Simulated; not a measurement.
**GeSe2 (charge +1): single-point calculation**

System: GeSe2, charge +1, multiplicity 2.
Method: UKS PBE0-D4/def2-SVP.

The geometry comes from this level: PBE0-D4/def2-TZVP.

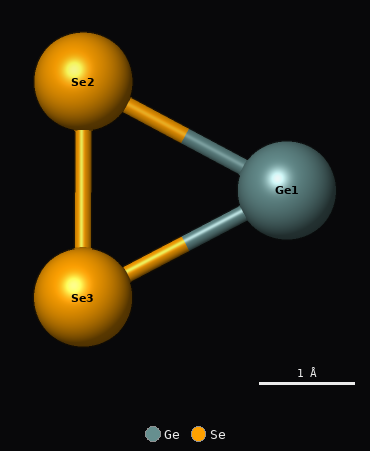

Fig. 1: The structure as given in the input (ball-and-stick view, seen on its broad side; atoms are numbered from 1 in the order of the input). Sticks mark near contacts. Bond lengths as drawn: Ge–Se 2.43 Å and Se–Se 2.28 Å.

### The input
```yaml
crystal:
  periodic: [false, false, false]
  atoms:
    - {symbol: Ge, position_ang: [-0.724066, 1.149451, -0.445733]}
    - {symbol: Se, position_ang: [1.322087, -0.141142, -0.219312]}
    - {symbol: Se, position_ang: [-0.598021, -1.008309, 0.665035]}
basis:
  gaussian: {orbitals: def2-SVP, initial_orbitals: start.molden}
total_charge: 1
magnetization: {spin_polarized: true, initial_magnetization: 1}
hamiltonian: {xc: pbe0, dispersion: d4}
output: {orbitals: {seedname: orbitals}}
```

Hardware: 4 threads of Arm Neoverse V1, 95 GiB of memory available, shared host.

Launched with:
```bash
dft run in.yaml --threads 4 --pin off --events-out ev --progress --plain --max-ram 3916MiB
```

### The program's output
```
Functional definition: PBE0
  name "PBE0"
  cite "Adamo & Barone, J. Chem. Phys. 110, 6158 (1999) doi:10.1063/1.478522"
  cite "Perdew, Burke & Ernzerhof, Phys. Rev. Lett. 77, 3865 (1996) doi:10.1103/PhysRevLett.77.3865"
  parent pbe
  parameter a = 0.25
  parameter kappa = 0.804
  parameter beta = 0.06672455060314922
  exchange = (1 - a)*pbe_x(kappa = kappa, mu = beta*pi^2/3) + a*exact_x
  correlation = pbe_c(beta = beta)
930 factors; integrals over basis functions are off by at most 6.9e-4 eV
mean field evaluation 1: about -187165.3392 eV, gradient 4.9e0 eV
mean field evaluation 2: about -187165.3955 eV, gradient 5.7e-2 eV
mean field evaluation 4: about -187165.4027 eV, gradient 5.5e-5 eV
mean field evaluation 8: about -187163.9260 eV, gradient 1.4e1 eV
mean field evaluation 16: about -187165.4027 eV, gradient 1.4e-2 eV
mean field -187165.40269450 eV, -6878.2016837562 hartree, gradient 1.0e-5 eV, S^2 0.763240; 1 other end points of the search recorded, 0 dependent functions left out
reference -187165.40271543 eV, -6878.2016845254 hartree; 50, 49 occupied and 46, 47 virtual orbitals, 930 factors
Total energy: -187165.51183452 eV, -6878.2056945781 hartree
```

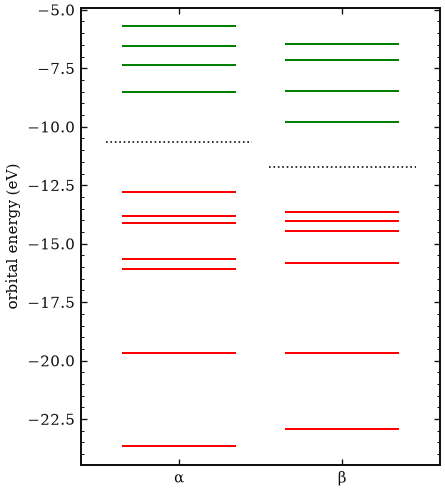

Fig. 2: Orbital energies near the frontier for α and β spins; the dotted line parts filled from empty levels, and levels within 0.02 eV of each other stand side by side. α: highest filled −12.79 eV, lowest empty −8.53 eV, 4.26 eV apart; β: highest filled −13.63 eV, lowest empty −9.82 eV, 3.81 eV apart.

### Key numbers

- outcome: converged
- total energy: −187165.5118 eV
- mean-field energy: −187165.4027 eV
- dispersion energy: −0.1091 eV
- ⟨S²⟩: 0.763
- SCF solution under orbital rotations: stable
- HOMO (either spin): −12.79 eV
- LUMO (either spin): −9.82 eV
- wall time: 3.5 s (CPU time 13 s)
- peak memory: 0.31 GiB
